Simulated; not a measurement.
**Run report: AgSi₁₆ (charge +1), single-point calculation**

- system: AgSi₁₆ (defect cell, 17 atoms in the cell, total charge +1)
- method: DFT, PBE, plane waves, PAW, Ueff = 6 eV on Ag d, no spin polarisation

The structure derives from a Materials Project entry. Figures and captions count atoms from 1; the log counts them from 0 in places.

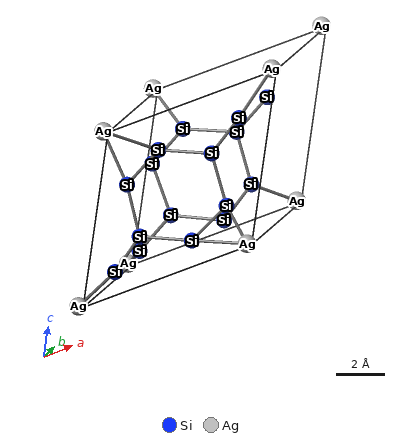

*The input geometry (ball-and-stick view of the cell of the calculation, seen slightly off an axis).*

Input
```yaml
crystal:
  lattice:
    - [0.0, 5.4700937548, -5.4700937548]
    - [5.4700937548, 5.4700937548, 0.0]
    - [5.4700937548, 0.0, -5.4700937548]
  atoms:
    - { symbol: Si, position: [0.1347819948, 0.1237017411, 0.123237044] }
    - { symbol: Si, position: [0.1339472117, 0.6209289502, 0.1226459287] }
    - { symbol: Si, position: [0.5834469096, 0.1391608301, 0.139117999] }
    - { symbol: Si, position: [0.6359641872, 0.6240408327, 0.116743171] }
    - { symbol: Si, position: [0.1328490136, 0.1218761623, 0.6240372399] }
    - { symbol: Si, position: [0.1353851709, 0.6219047634, 0.6209567569] }
    - { symbol: Si, position: [0.6356571812, 0.1184262272, 0.6233173808] }
    - { symbol: Si, position: [0.6352981666, 0.6230658477, 0.6230001656] }
    - { symbol: Si, position: [0.2642902868, 0.743835157, 0.2494505808] }
    - { symbol: Si, position: [0.2198046368, 0.2599740406, 0.2627815397] }
    - { symbol: Si, position: [0.738631091, 0.7540545241, 0.2533879439] }
    - { symbol: Si, position: [0.7386399263, 0.2548613146, 0.253959765] }
    - { symbol: Si, position: [0.2633440687, 0.7427535441, 0.7436840587] }
    - { symbol: Si, position: [0.2638174744, 0.2504063205, 0.7440597422] }
    - { symbol: Si, position: [0.7621479228, 0.7464417888, 0.7448584404] }
    - { symbol: Si, position: [0.7387828705, 0.2533001085, 0.7549750592] }
    - { symbol: Ag, position: [-0.0327972223, 0.0104626329, 0.0153162995] }
total_charge: 1
basis:
  ecutwfc: "800 eV"
  xc_grid: 2
kpoints:
  mp_grid: { grid: [2, 2, 2], shift: [0.0, 0.0, 0.0] }
hamiltonian:
  xc: pbe
  hubbard: { sites: [{ species: Ag, l: d, u_eff: 6.0 }], double_counting: fll }
scf:
  occupations: { method: gaussian, width: 0.02 }
  convergence: { dr2_threshold: 1.0e-09 }
output:
  forces: true
  eigenvalues: true
```

Launch command:
```bash
dft run input.yaml --threads 8 --pin off --max-ram 20480MiB --backend cpu --events-out ev --progress --plain --runs-dir out
```

What the program printed
```
Si: projections on atomic orbitals take those of the free atom [Ne] 3s2 3p2, of charge +0.00 (hamiltonian.pseudopotentials.projection_atoms); the dataset's partial waves leave at most 6.1e-8 of an orbital's norm unspanned inside its sphere
Ag: projections on atomic orbitals take those of the free atom [Ar 3d10] 4s2 4p6 4d10 5s1, of charge +0.00 (hamiltonian.pseudopotentials.projection_atoms); the dataset's partial waves leave at most 1.2e-5 of an orbital's norm unspanned inside its sphere
Engine: dft, x86_64-unknown-linux-gnu
Pseudopotentials: kind: paw
Pseudopotential: Si, paw, valence charge 4, recommended cutoff 420 eV (normal), Si.paw
Pseudopotential: Ag, paw, valence charge 19, recommended cutoff 420 eV (normal), Ag.paw
Functional definition: PBE
  parameter kappa = 0.804
  parameter beta = 0.06672455060314922
  exchange = pbe_x(kappa = kappa, mu = beta*pi^2/3)
  correlation = pbe_c(beta = beta)
Crystal: 17 atoms, lattice volume = 327.351 Å³
Basis set: ecut = 800 eV, 16865 PW (Γ), exchange–correlation on 144×144×144 points (8 copies of the dense FFT grid, shifted against one another)
Bands: 58, of which v1, the nominal top of the filled ones, is band 41 counted from 1 (40 counted from 0)
Symmetry: 1 space group operations
Space group: P1 (ITA 1), of the structure as read, at distance tolerance 6.9e-5 Å
k-points: 8
Non-local potential: Si, projectors of the file, l = 0: 2, l = 1: 2, l = 2: 2
Non-local potential: Ag, projectors of the file, l = 0: 3, l = 1: 2, l = 2: 2, l = 3: 1
PAW form: soft (Blöchl's): semilocal exchange-correlation on the pseudo side does not see the compensation charge
PAW one-centre angular grid: Si, 110 points (default); XC on 64 Gauss nodes
PAW one-centre angular grid: Ag, 590 points (default); XC on 64 Gauss nodes
Initial density: superposition of atomic densities (chi_scale 0.1, normalization cell, long waves of neutral atoms scaled as one to the charged cell's electrons under a Hubbard term (reshape's long-wave potential 0.00 eV rms, cloud 2.56 Å wide))
Initial wavefunctions: pseudopotential atomic-orbital guess
Functional: x = pbe(κ = 0.804, μ = 0.2195149727645171), c = pbe(β = 0.06672455060314922)
SCF iter   1: F=—  HF=-17768.023956 eV  |F-HF|=—  |Δ(HF+E_count)|=         —  Δρ=4.75e-2  dr2=7.20e0  ethr=3.10e-3  ⟨swp⟩=8.4  Hψ=2391  notcnv=0  defer=24
preconditioner: auto → Resta (q_TF=auto, 2.166 Å⁻¹)  ε∞=5.3  [insulator: Δε(μ)=0.527 eV  Ē_g=8.539 eV  σ=0.020 eV  W_gap=1.00  n_scr=58 (ndim 8)  ℏωp=17.7 eV  f_vac=0.000  D(μ)=0.00/eV (n_scr^D=0)  ε∞_Penn≈5.3]
SCF iter   2: F=—  HF=-17766.904547 eV  |F-HF|=—  |Δ(HF+E_count)|=    1.12e0  Δρ=2.73e-2  dr2=2.50e0  ethr=3.10e-3  ⟨swp⟩=2.2  Hψ=586  notcnv=0  defer=58
SCF iter   3: F=—  HF=-17766.404891 eV  |F-HF|=—  |Δ(HF+E_count)|=   5.00e-1  Δρ=7.17e-3  dr2=1.79e-1  ethr=3.05e-3  ⟨swp⟩=3.4  Hψ=751  notcnv=0  defer=60
SCF iter   4: F=—  HF=-17766.377234 eV  |F-HF|=—  |Δ(HF+E_count)|=   2.77e-2  Δρ=2.10e-3  dr2=1.38e-2  ethr=2.19e-4  ⟨swp⟩=2.9  Hψ=936  notcnv=0  defer=74
SCF iter   5: F=—  HF=-17766.394003 eV  |F-HF|=—  |Δ(HF+E_count)|=   1.68e-2  Δρ=3.49e-4  dr2=6.35e-4  ethr=1.68e-5  ⟨swp⟩=2.0  Hψ=748  notcnv=0  defer=74
SCF iter   6: F=—  HF=-17766.394868 eV  |F-HF|=—  |Δ(HF+E_count)|=   8.65e-4  Δρ=7.18e-5  dr2=1.78e-5  ethr=7.74e-7  ⟨swp⟩=2.0  Hψ=708  notcnv=0  defer=74
SCF iter   7: F=—  HF=-17766.394913 eV  |F-HF|=—  |Δ(HF+E_count)|=   4.49e-5  Δρ=1.81e-5  dr2=1.39e-6  ethr=2.17e-8  ⟨swp⟩=2.0  Hψ=686  notcnv=0  defer=74
SCF iter   8: F=—  HF=-17766.394847 eV  |F-HF|=—  |Δ(HF+E_count)|=   6.61e-5  Δρ=3.07e-6  dr2=3.47e-8  ethr=1.69e-9  ⟨swp⟩=2.0  Hψ=686  notcnv=0  defer=74
SCF iter   9: F=—  HF=-17766.394847 eV  |F-HF|=—  |Δ(HF+E_count)|=   8.10e-8  Δρ=8.21e-7  dr2=3.39e-9  ethr=4.24e-11  ⟨swp⟩=2.0  Hψ=686  notcnv=0  defer=74
SCF iter  10: F=-17766.394847 eV  HF=-17766.394847 eV  |F-HF|=3.27e-11  |Δ(HF+E_count)|=   3.90e-9  Δρ=2.48e-7  dr2=4.37e-10  ethr=1.22e-12  ⟨swp⟩=16.6  Hψ=2619  notcnv=0
SCF 1 converged in 10 iterations: F = -17766.394847 eV  dr2 = 4.37e-10
  greatest PAW one-centre occupation: 1.000 electrons in one spin orbital (limit 2), on the Ag atom at site 16 (counted from 0), in its partial waves of l = 0
```

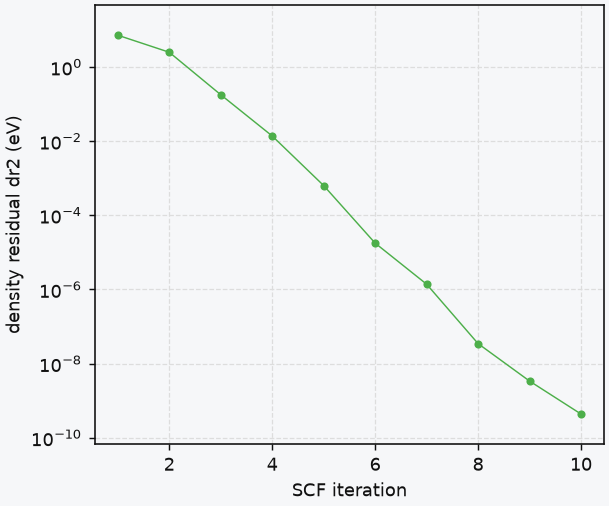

*Convergence of the self-consistent field: density residual dr2 against the SCF iteration.*

The residual falls at every step.

```
SCF converged after 10 iterations
Free energy (F): -17766.394847 eV
Harris-Foulkes:  -17766.394847 eV  (|F-HF|=3.27e-11)
Internal energy: -17766.394847 eV  (E = F + TS)
E sigma→0 (E₀):  -17766.394847 eV
Fermi energy:    7.243389 eV
--- Per-component energies (eV) ---
  E_band       = -342.634761
  E_kinetic    = 1173.856173
  E_local      = -5234.382581  (includes V_loc(G=0)·N_el)
  E_nonlocal   = 490.733868
  E_hartree    = 2341.519083
  E_xc         = -1061.672529
  E_vxc        = -975.243926  (∫ρ·V_xc dr)
  E_hubbard    = 0.591735  (on-site DFT+U / exact-exchange correction)
  E_vhub       = -28.211645  (the Hubbard potential's part of the band-sum identity)
  E_paw        = -12107.510671  (= ΣΔE_a)
  E_vpaw       = -452.424589  (= ΣTr[D̂ρ^β])
  E_aug_tail   = -0.000005  (compensation charges beyond the density's cutoff)
  E_ewald      = -3369.529919
  E_smearing   = -0.000000  (= −TS)
  E_closure    = 0.000000  (closes the sum)
  E_deformation_potential = 13.473082  (in the stress; not in F)
  Σ components = -17766.394847   (vs F -17766.394847, Δ=0.00e0)
--- Forces (eV/Å), atoms counted from 1 ---
  atom   1  Si     0.09650305     0.03809457    -0.04302062
  atom   2  Si    -0.03971276    -0.08817499    -0.04768138
  atom   3  Si     0.07443857    -0.06726586     0.06105606
  atom   4  Si     0.01312479    -0.00810524     0.00796040
  atom   5  Si    -0.04344614     0.04645451     0.08488211
  atom   6  Si     0.00621623    -0.00019100    -0.00143119
  atom   7  Si     0.01295033    -0.00773399     0.00631938
  atom   8  Si     0.00820076    -0.00834363     0.00680087
  atom   9  Si    -0.00473105    -0.00100474    -0.04264980
  atom  10  Si    -0.01994912     0.01344095    -0.01144447
  atom  11  Si    -0.01696976    -0.08295092    -0.01929339
  atom  12  Si     0.07400522     0.01688343    -0.01756659
  atom  13  Si    -0.04306274     0.00552546    -0.00346991
  atom  14  Si    -0.00669406     0.04084394     0.00104008
  atom  15  Si    -0.00463355     0.00086332    -0.00012257
  atom  16  Si    -0.01757537     0.01931735     0.08374470
  atom  17  Ag    -0.08866516     0.08234758    -0.06512429
  max |Σ_I F_I| component: 7.45e-7 eV/Å
--- Band table (eV; the first three rows and the last of 8) ---
  k-point 0: bands = ["-85.3451", "-48.9177", "-48.8607", "-48.8514", "-4.9074", "-2.7174", "-2.7096", "-2.7044", "-2.6608", "-2.0553", "-2.0414", "-1.6652", "-1.5071", "-1.4969", "-1.1022", "-0.4161", "-0.3808", "-0.3778", "-0.1717", "0.3201", "0.3227", "0.4180", "0.4368", "0.5997", "4.0368", "4.0375", "4.0454", "4.3016", "4.3854", "4.3905", "5.8385", "5.8456", "5.8986", "5.9162", "6.0118", "6.0239", "6.4040", "6.4140", "6.9536", "7.0056", "7.0221", "7.4647", "7.8488", "7.8533", "7.9451", "7.9836", "7.9943", "8.4092", "8.4682", "8.4792", "8.4923", "9.4780", "9.7282", "9.7487", "10.0698", "10.1674", "10.1766", "10.1942"]
  k-point 1: bands = ["-85.3451", "-48.9177", "-48.8607", "-48.8514", "-4.2457", "-3.9985", "-2.5504", "-2.5474", "-2.5357", "-2.4366", "-2.4025", "-2.1711", "-1.3653", "-1.2713", "-1.1297", "-1.0392", "-1.0230", "0.5415", "0.7660", "0.9312", "1.0456", "1.2459", "1.3288", "2.8471", "3.1748", "3.3463", "3.5235", "3.5270", "3.7520", "3.7941", "3.8702", "4.7426", "4.7664", "4.9977", "5.0322", "5.1088", "5.1501", "6.3040", "6.3896", "6.4756", "6.6643", "8.1491", "8.3916", "8.5113", "8.5969", "8.7926", "8.8054", "8.9172", "9.0295", "10.4061", "10.4424", "10.5895", "10.7777", "11.2186", "11.4114", "11.4206", "11.5059", "11.5875"]
  k-point 2: bands = ["-85.3451", "-48.9177", "-48.8607", "-48.8514", "-4.2414", "-4.0011", "-2.5556", "-2.5513", "-2.5358", "-2.4394", "-2.4035", "-2.1684", "-1.3657", "-1.2779", "-1.1351", "-1.0219", "-1.0069", "0.5369", "0.7633", "0.9178", "1.0347", "1.2494", "1.3353", "2.8460", "3.1733", "3.3540", "3.5206", "3.5262", "3.7558", "3.8017", "3.8848", "4.7418", "4.7671", "4.9876", "5.0348", "5.1081", "5.1546", "6.2995", "6.3937", "6.4700", "6.6485", "8.1433", "8.4035", "8.5067", "8.5949", "8.7860", "8.7958", "8.9229", "9.0277", "10.4117", "10.4396", "10.5893", "10.7878", "11.2287", "11.3995", "11.4280", "11.5018", "11.5923"]
  k-point 7: bands = ["-85.3451", "-48.9177", "-48.8607", "-48.8514", "-4.2391", "-4.0025", "-2.5601", "-2.5489", "-2.5379", "-2.4418", "-2.4039", "-2.1661", "-1.3656", "-1.2794", "-1.1382", "-1.0126", "-1.0008", "0.5333", "0.7618", "0.9116", "1.0295", "1.2501", "1.3366", "2.8469", "3.1730", "3.3592", "3.5210", "3.5256", "3.7599", "3.8048", "3.8940", "4.7407", "4.7673", "4.9805", "5.0364", "5.1083", "5.1552", "6.2964", "6.3952", "6.4685", "6.6393", "8.1385", "8.4098", "8.5048", "8.5948", "8.7829", "8.7882", "8.9258", "9.0260", "10.4154", "10.4369", "10.5885", "10.7931", "11.2336", "11.3987", "11.4268", "11.4998", "11.5977"]
Occupation matrices written to [file]
```

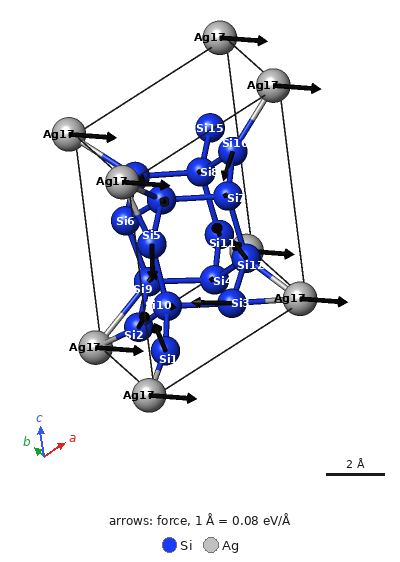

*Forces on the atoms as black arrows (ball-and-stick view of the cell of the calculation, seen slightly off an axis; atoms are numbered from 1 in the order of the input); the smallest are left out.*

The largest act on Ag17 (0.14 eV/Å); Si3 (0.12 eV/Å); Si1, Si2 (0.11 eV/Å); Si5 (0.11 eV/Å), among others. The geometry is not a stationary point of this energy.

Summary

| quantity | value |
| --- | --- |
| outcome | converged |
| electrons treated | 82 |
| free energy | −17766.3948 eV |
| Fermi energy | 7.243 eV |
| gap on the k-point mesh | 0.44 eV |
| largest force (length of the vector) | 0.137 eV/Å |
| hardware | 8 threads of Intel Xeon (Sapphire Rapids), 32 GiB of memory available, shared host |
| wall time | 3.1 s (CPU time 22 s) |
| peak memory | 2.6 GiB |

Settings chosen away from the usual ones: scf.convergence.dr2_threshold set to 1e-09; basis.ecutwfc set to 800 eV (from 420); hamiltonian.hubbard set to {"sites": [{"species": "Ag", "l": "d", "u_eff": 6.0}], "double_counting": "fll"}.
